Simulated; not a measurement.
Molecular dynamics of CH$_{2}$F$_{2}$S$_{2}$Si (part 1 of 2)

The run: molecular dynamics of CH$_{2}$F$_{2}$S$_{2}$Si, SMILES FC1(F)S[SiH2]S1. Method and program: RKS BLYP/6-31G*.

The geometry comes from this level: PBE0-D4/def2-TZVP. Figures and captions count atoms from 1; the log counts them from 0 in places.

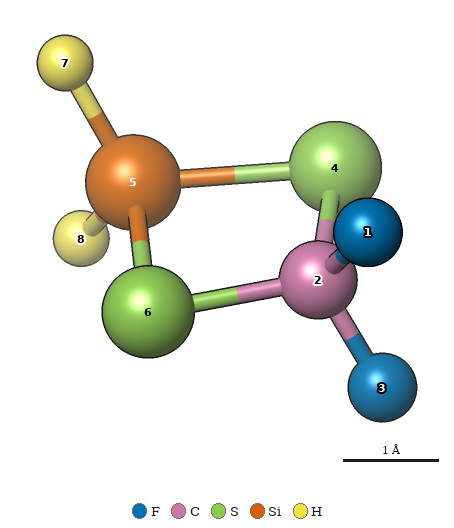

The starting structure (ball-and-stick view, seen at a tilt; atoms are numbered from 1 in the order of the input). Bond lengths as drawn: C–F 1.34 Å, C–S 1.83 Å, H–Si 1.48 Å and S–Si 2.13 Å.

Input file
```yaml
crystal:
  periodic: [false, false, false]
  atoms:
    - {symbol: F, position_ang: [2.060170, -0.377595, 1.051134]}
    - {symbol: C, position_ang: [0.759082, -0.610965, 0.816665]}
    - {symbol: F, position_ang: [0.416892, -1.617056, 1.636975]}
    - {symbol: S, position_ang: [0.481805, -1.070521, -0.933626]}
    - {symbol: Si, position_ang: [-0.791131, 0.640963, -0.891079]}
    - {symbol: S, position_ang: [-0.245095, 0.881438, 1.157180]}
    - {symbol: H, position_ang: [-0.364068, 1.748639, -1.776723]}
    - {symbol: H, position_ang: [-2.225455, 0.348096, -1.116327]}
basis:
  gaussian: {orbitals: "6-31G*"}
hamiltonian: {xc: {name: BLYP}}
md: {timestep: 0.5 fs, n_steps: 50, ensemble: nve, temperature: 1000, initial_velocities: maxwell_boltzmann, seed: 627}
```

Run on 4 threads of Intel Xeon @ 2.50GHz, 15 GiB of memory available, shared host.

Command:
```bash
dft run in.yaml --threads 4 --pin off --events-out ev --progress --plain --max-ram 10444MiB
```

What the program printed
```
Functional definition: BLYP
  name "BLYP"
  cite "Becke, Phys. Rev. A 38, 3098 (1988) doi:10.1103/PhysRevA.38.3098"
  cite "Lee, Yang & Parr, Phys. Rev. B 37, 785 (1988) doi:10.1103/PhysRevB.37.785"
  parameter beta = 0.0042
  parameter a = 0.04918
  parameter b = 0.132
  parameter c = 0.2533
  parameter d = 0.349
  exchange = b88_x(beta = beta)
  correlation = lyp_c(a = a, b = b, c = c, d = d)
1129 factors; their error is unknown
mean field evaluation 1: about -36047.4383 eV, gradient 3.2e1 eV
mean field evaluation 2: about -36046.1120 eV, gradient 4.7e1 eV
mean field evaluation 4: about -36049.3162 eV, gradient 2.0e0 eV
mean field evaluation 8: about -36049.3274 eV, gradient 2.2e-2 eV
mean field evaluation 16: about -36049.2325 eV, gradient 6.0e-5 eV
mean field -36049.23247851 eV, -1324.7848585379 hartree, gradient 6.0e-5 eV, S^2 0.000000; 0 other end points of the search recorded, 0 dependent functions left out
the calculation of the forces begins
reference -36049.23278218 eV, -1324.7848696976 hartree; 36, 36 occupied and 70, 70 virtual orbitals, 1129 factors
md step     0: t =     0.00 fs  T =  1000.0 K  F+E_penalty+E_count = -36049.23247851 eV  E_kin = 0.775560 eV  conserved = -36048.45691852 eV  (28 SCF iters)
these checks for a lower state are left out or cut short: starts, cluster_reference, orbital_swaps, neighbouring_geometries, increment
1129 factors; their error is unknown
mean field -36049.24316993 eV, -1324.7852514401 hartree, gradient 1.7e-5 eV, S^2 0.000000; 0 other end points of the search recorded, 0 dependent functions left out
the calculation of the forces begins
reference -36049.24347368 eV, -1324.7852626027 hartree; 36, 36 occupied and 70, 70 virtual orbitals, 1129 factors
md step     1: t =     0.50 fs  T =  1013.8 K  F+E_penalty+E_count = -36049.24316993 eV  E_kin = 0.786279 eV  conserved = -36048.45689088 eV  (31 SCF iters)
[... from here on the SCF iterations and repeated set-up lines of each step are left out, up to the last step ...]
md step     2: t =     1.00 fs  T =  1016.1 K  F+E_penalty+E_count = -36049.24484944 eV  E_kin = 0.788070 eV  conserved = -36048.45677974 eV  (31 SCF iters)
md step     3: t =     1.50 fs  T =  1009.2 K  F+E_penalty+E_count = -36049.23928543 eV  E_kin = 0.782680 eV  conserved = -36048.45660567 eV  (31 SCF iters)
md step     4: t =     2.00 fs  T =   996.4 K  F+E_penalty+E_count = -36049.22920357 eV  E_kin = 0.772796 eV  conserved = -36048.45640791 eV  (31 SCF iters)
md step     5: t =     2.50 fs  T =   981.8 K  F+E_penalty+E_count = -36049.21768263 eV  E_kin = 0.761449 eV  conserved = -36048.45623319 eV  (31 SCF iters)
md step     6: t =     3.00 fs  T =   968.7 K  F+E_penalty+E_count = -36049.20743487 eV  E_kin = 0.751312 eV  conserved = -36048.45612326 eV  (31 SCF iters)
md step     7: t =     3.50 fs  T =   959.4 K  F+E_penalty+E_count = -36049.20017414 eV  E_kin = 0.744076 eV  conserved = -36048.45609816 eV  (31 SCF iters)
md step     8: t =     4.00 fs  T =   954.3 K  F+E_penalty+E_count = -36049.19628736 eV  E_kin = 0.740133 eV  conserved = -36048.45615426 eV  (31 SCF iters)
md step     9: t =     4.50 fs  T =   952.4 K  F+E_penalty+E_count = -36049.19489300 eV  E_kin = 0.738628 eV  conserved = -36048.45626527 eV  (31 SCF iters)
md step    10: t =     5.00 fs  T =   951.4 K  F+E_penalty+E_count = -36049.19423998 eV  E_kin = 0.737847 eV  conserved = -36048.45639326 eV  (31 SCF iters)
md step    11: t =     5.50 fs  T =   948.7 K  F+E_penalty+E_count = -36049.19227138 eV  E_kin = 0.735766 eV  conserved = -36048.45650506 eV  (31 SCF iters)
md step    12: t =     6.00 fs  T =   942.0 K  F+E_penalty+E_count = -36049.18714291 eV  E_kin = 0.730563 eV  conserved = -36048.45658006 eV  (31 SCF iters)
md step    13: t =     6.50 fs  T =   929.6 K  F+E_penalty+E_count = -36049.17756362 eV  E_kin = 0.720952 eV  conserved = -36048.45661135 eV  (31 SCF iters)
md step    14: t =     7.00 fs  T =   910.7 K  F+E_penalty+E_count = -36049.16292509 eV  E_kin = 0.706323 eV  conserved = -36048.45660242 eV  (31 SCF iters)
md step    15: t =     7.50 fs  T =   885.4 K  F+E_penalty+E_count = -36049.14326572 eV  E_kin = 0.686703 eV  conserved = -36048.45656268 eV  (32 SCF iters)
md step    16: t =     8.00 fs  T =   854.4 K  F+E_penalty+E_count = -36049.11914710 eV  E_kin = 0.662647 eV  conserved = -36048.45649982 eV  (32 SCF iters)
md step    17: t =     8.50 fs  T =   818.9 K  F+E_penalty+E_count = -36049.09152455 eV  E_kin = 0.635104 eV  conserved = -36048.45642088 eV  (31 SCF iters)
md step    18: t =     9.00 fs  T =   780.5 K  F+E_penalty+E_count = -36049.06163945 eV  E_kin = 0.605310 eV  conserved = -36048.45632988 eV  (30 SCF iters)
md step    19: t =     9.50 fs  T =   741.0 K  F+E_penalty+E_count = -36049.03094543 eV  E_kin = 0.574715 eV  conserved = -36048.45623057 eV  (31 SCF iters)
md step    20: t =    10.00 fs  T =   702.6 K  F+E_penalty+E_count = -36049.00103926 eV  E_kin = 0.544911 eV  conserved = -36048.45612849 eV  (32 SCF iters)
md step    21: t =    10.50 fs  T =   667.3 K  F+E_penalty+E_count = -36048.97356144 eV  E_kin = 0.517529 eV  conserved = -36048.45603292 eV  (32 SCF iters)
md step    22: t =    11.00 fs  T =   637.1 K  F+E_penalty+E_count = -36048.95003833 eV  E_kin = 0.494081 eV  conserved = -36048.45595782 eV  (32 SCF iters)
md step    23: t =    11.50 fs  T =   613.4 K  F+E_penalty+E_count = -36048.93166110 eV  E_kin = 0.475743 eV  conserved = -36048.45591842 eV  (32 SCF iters)
md step    24: t =    12.00 fs  T =   597.1 K  F+E_penalty+E_count = -36048.91904142 eV  E_kin = 0.463113 eV  conserved = -36048.45592869 eV  (32 SCF iters)
md step    25: t =    12.50 fs  T =   588.0 K  F+E_penalty+E_count = -36048.91200451 eV  E_kin = 0.456010 eV  conserved = -36048.45599486 eV  (31 SCF iters)
md step    26: t =    13.00 fs  T =   584.6 K  F+E_penalty+E_count = -36048.90950184 eV  E_kin = 0.453389 eV  conserved = -36048.45611245 eV  (32 SCF iters)
md step    27: t =    13.50 fs  T =   584.7 K  F+E_penalty+E_count = -36048.90969503 eV  E_kin = 0.453431 eV  conserved = -36048.45626382 eV  (32 SCF iters)
md step    28: t =    14.00 fs  T =   585.1 K  F+E_penalty+E_count = -36048.91022848 eV  E_kin = 0.453806 eV  conserved = -36048.45642249 eV  (32 SCF iters)
md step    29: t =    14.50 fs  T =   582.9 K  F+E_penalty+E_count = -36048.90864671 eV  E_kin = 0.452089 eV  conserved = -36048.45655814 eV  (32 SCF iters)
md step    30: t =    15.00 fs  T =   575.4 K  F+E_penalty+E_count = -36048.90287758 eV  E_kin = 0.446237 eV  conserved = -36048.45664056 eV  (32 SCF iters)
md step    31: t =    15.50 fs  T =   560.9 K  F+E_penalty+E_count = -36048.89169254 eV  E_kin = 0.435044 eV  conserved = -36048.45664880 eV  (32 SCF iters)
md step    32: t =    16.00 fs  T =   539.6 K  F+E_penalty+E_count = -36048.87503349 eV  E_kin = 0.418459 eV  conserved = -36048.45657481 eV  (32 SCF iters)
md step    33: t =    16.50 fs  T =   512.8 K  F+E_penalty+E_count = -36048.85412352 eV  E_kin = 0.397694 eV  conserved = -36048.45642944 eV  (32 SCF iters)
md step    34: t =    17.00 fs  T =   483.6 K  F+E_penalty+E_count = -36048.83128830 eV  E_kin = 0.375047 eV  conserved = -36048.45624175 eV  (32 SCF iters)
md step    35: t =    17.50 fs  T =   455.7 K  F+E_penalty+E_count = -36048.80948641 eV  E_kin = 0.353430 eV  conserved = -36048.45605617 eV  (31 SCF iters)
md step    36: t =    18.00 fs  T =   432.9 K  F+E_penalty+E_count = -36048.79162388 eV  E_kin = 0.335705 eV  conserved = -36048.45591932 eV  (32 SCF iters)
md step    37: t =    18.50 fs  T =   417.7 K  F+E_penalty+E_count = -36048.77983893 eV  E_kin = 0.323974 eV  conserved = -36048.45586498 eV  (29 SCF iters)
md step    38: t =    19.00 fs  T =   411.4 K  F+E_penalty+E_count = -36048.77498300 eV  E_kin = 0.319080 eV  conserved = -36048.45590283 eV  (32 SCF iters)
md step    39: t =    19.50 fs  T =   413.2 K  F+E_penalty+E_count = -36048.77647150 eV  E_kin = 0.320457 eV  conserved = -36048.45601475 eV  (32 SCF iters)
md step    40: t =    20.00 fs  T =   420.8 K  F+E_penalty+E_count = -36048.78254454 eV  E_kin = 0.326378 eV  conserved = -36048.45616655 eV  (32 SCF iters)
md step    41: t =    20.50 fs  T =   431.3 K  F+E_penalty+E_count = -36048.79080094 eV  E_kin = 0.334483 eV  conserved = -36048.45631805 eV  (32 SCF iters)
md step    42: t =    21.00 fs  T =   441.4 K  F+E_penalty+E_count = -36048.79880829 eV  E_kin = 0.342370 eV  conserved = -36048.45643862 eV  (32 SCF iters)
md step    43: t =    21.50 fs  T =   448.8 K  F+E_penalty+E_count = -36048.80458655 eV  E_kin = 0.348074 eV  conserved = -36048.45651237 eV  (32 SCF iters)
md step    44: t =    22.00 fs  T =   451.7 K  F+E_penalty+E_count = -36048.80687274 eV  E_kin = 0.350335 eV  conserved = -36048.45653765 eV  (32 SCF iters)
md step    45: t =    22.50 fs  T =   449.5 K  F+E_penalty+E_count = -36048.80517212 eV  E_kin = 0.348651 eV  conserved = -36048.45652160 eV  (33 SCF iters)
md step    46: t =    23.00 fs  T =   442.5 K  F+E_penalty+E_count = -36048.79966748 eV  E_kin = 0.343194 eV  conserved = -36048.45647336 eV  (32 SCF iters)
md step    47: t =    23.50 fs  T =   431.5 K  F+E_penalty+E_count = -36048.79107564 eV  E_kin = 0.334673 eV  conserved = -36048.45640262 eV  (32 SCF iters)
md step    48: t =    24.00 fs  T =   418.0 K  F+E_penalty+E_count = -36048.78050292 eV  E_kin = 0.324187 eV  conserved = -36048.45631581 eV  (33 SCF iters)
md step    49: t =    24.50 fs  T =   403.7 K  F+E_penalty+E_count = -36048.76933201 eV  E_kin = 0.313113 eV  conserved = -36048.45621933 eV  (32 SCF iters)
these checks for a lower state are left out or cut short: starts, cluster_reference, orbital_swaps, neighbouring_geometries, increment
1129 factors; their error is unknown
mean field -36048.75911992 eV, -1324.7674629304 hartree, gradient 1.9e-5 eV, S^2 0.000000; 0 other end points of the search recorded, 0 dependent functions left out
the calculation of the forces begins
reference -36048.75943927 eV, -1324.7674746665 hartree; 36, 36 occupied and 70, 70 virtual orbitals, 1129 factors
1129 factors; their error is unknown
mean field evaluation 416: about -36048.8477 eV, gradient 1.2e0 eV
mean field -36048.75911992 eV, -1324.7674629304 hartree, gradient 2.4e-5 eV, S^2 0.000000; 1 other end points of the search recorded, 0 dependent functions left out
the calculation of the forces begins
reference -36048.75943927 eV, -1324.7674746665 hartree; 36, 36 occupied and 70, 70 virtual orbitals, 1129 factors
md step    50: t =    25.00 fs  T =   390.7 K  F+E_penalty+E_count = -36048.75911992 eV  E_kin = 0.303001 eV  conserved = -36048.45611886 eV  (30 SCF iters)
```

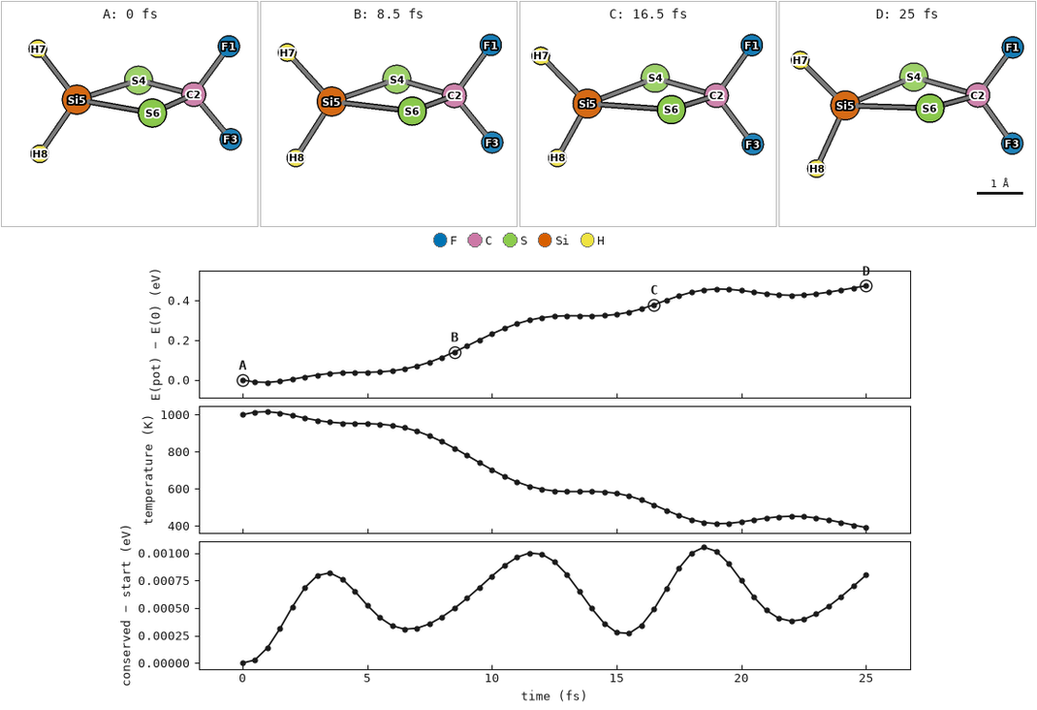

Frames of the molecular dynamics (ball-and-stick, seen at a tilt) above the curves, on which the letters mark them. The trajectory kept here has 51 frames over 25 fs. The temperature starts at 1000 K, ranges from 391 to 1016 K and averages 479 K over the second half. The potential energy ends 0.473 eV above its first value. The conserved quantity stays within 0.0011 eV. After an unweighted best fit of the last frame on the first, the root-mean-square displacement is 0.20 Å.

```
Total energy: -36048.75943927 eV, -1324.7674746665 hartree
Atom 0 at     2.119211    -0.431193     1.195249 Å, force     0.255644    -0.427251     0.291545 eV/Å
Atom 1 at     0.829581    -0.669154     0.944763 Å, force    -1.601796     0.089412    -1.279357 eV/Å
Atom 2 at     0.393189    -1.778605     1.684655 Å, force     0.597677     1.544610    -0.644811 eV/Å
Atom 3 at     0.530422    -1.027047    -1.002917 Å, force    -0.200618     0.226489     0.592162 eV/Å
Atom 4 at    -0.980067     0.634835    -1.017411 Å, force     0.264043    -1.413170     2.145182 eV/Å
Atom 5 at    -0.156491     0.999526     1.179830 Å, force    -0.520457    -0.792811    -0.904320 eV/Å
Atom 6 at    -0.719405     1.731976    -1.959591 Å, force     0.069714     0.310819    -0.221003 eV/Å
Atom 7 at    -2.476436     0.145282    -1.071392 Å, force     1.135792     0.461901     0.020601 eV/Å
Dipole moment:    -0.294147     0.256543    -0.355087 e Å
```

Trajectory as extended XYZ (Å, eV, eV/Å), 25 of the 51 frames kept, from step=0 to step=50
```
8
Properties=species:S:1:pos:R:3:forces:R:3 step=0 time_fs=0.0 energy=-36049.23248 temperature=1000.0
F     2.0602   -0.3776    1.0511    1.1708   0.2838   0.1421
C     0.7591   -0.6110    0.8167   -0.0114   0.0092  -0.0126
F     0.4169   -1.6171    1.6370   -0.4030  -0.9026   0.7026
S     0.4818   -1.0705   -0.9336    0.2075  -0.7775  -1.0605
Si   -0.7911    0.6410   -0.8911   -0.3266   0.2638  -0.3598
S    -0.2451    0.8814    1.1572   -0.4410   0.9641   0.8050
H    -0.3641    1.7486   -1.7767    0.0306   0.1768  -0.1544
H    -2.2255    0.3481   -1.1163   -0.2269  -0.0177  -0.0624
8
Properties=species:S:1:pos:R:3:forces:R:3 step=2 time_fs=1.0 energy=-36049.24485 temperature=1016.1
F     2.0668   -0.3758    1.0578    0.7739   0.1190   0.0661
C     0.7579   -0.6215    0.8151    0.2036   0.2278   0.2054
F     0.4141   -1.6263    1.6418   -0.3149  -0.7446   0.5314
S     0.4830   -1.0665   -0.9347    0.2248  -0.8082  -1.0385
Si   -0.8012    0.6407   -0.8981    0.4253   0.6196  -0.3373
S    -0.2396    0.8864    1.1599   -0.4617   0.8105   0.5651
H    -0.3782    1.7539   -1.8168   -0.0653  -0.0980   0.1199
H    -2.2003    0.3307   -1.1304   -0.7857  -0.1262  -0.1120
8
Properties=species:S:1:pos:R:3:forces:R:3 step=4 time_fs=2.0 energy=-36049.22920 temperature=996.4
F     2.0738   -0.3740    1.0645    0.3931  -0.0434  -0.0083
C     0.7569   -0.6318    0.8137    0.3970   0.4275   0.4243
F     0.4111   -1.6359    1.6468   -0.2222  -0.5731   0.3504
S     0.4843   -1.0628   -0.9361    0.2390  -0.8295  -1.0088
Si   -0.8112    0.6407   -0.9053    1.0490   0.9123  -0.3034
S    -0.2342    0.8916    1.1628   -0.4815   0.6551   0.3355
H    -0.3929    1.7582   -1.8558   -0.1412  -0.3241   0.3630
H    -2.1827    0.3121   -1.1456   -1.2332  -0.2249  -0.1525
8
Properties=species:S:1:pos:R:3:forces:R:3 step=6 time_fs=3.0 energy=-36049.20743 temperature=968.7
F     2.0810   -0.3722    1.0713    0.0404  -0.1992  -0.0780
C     0.7562   -0.6418    0.8126    0.5596   0.6045   0.6333
F     0.4080   -1.6458    1.6521   -0.1266  -0.3924   0.1645
S     0.4856   -1.0593   -0.9377    0.2505  -0.8411  -0.9702
Si   -0.8208    0.6410   -0.9126    1.3870   1.0755  -0.2630
S    -0.2290    0.8971    1.1658   -0.4997   0.5016   0.1199
H    -0.4090    1.7594   -1.8914   -0.1885  -0.4770   0.5494
H    -2.1767    0.2913   -1.1623   -1.4228  -0.2719  -0.1559
```

The run behind this (8 atoms in its input) took 71 s of wall time on 4 threads of Intel Xeon Platinum 8259CL. The machine was shared, so the time is rough. The program was a development build.
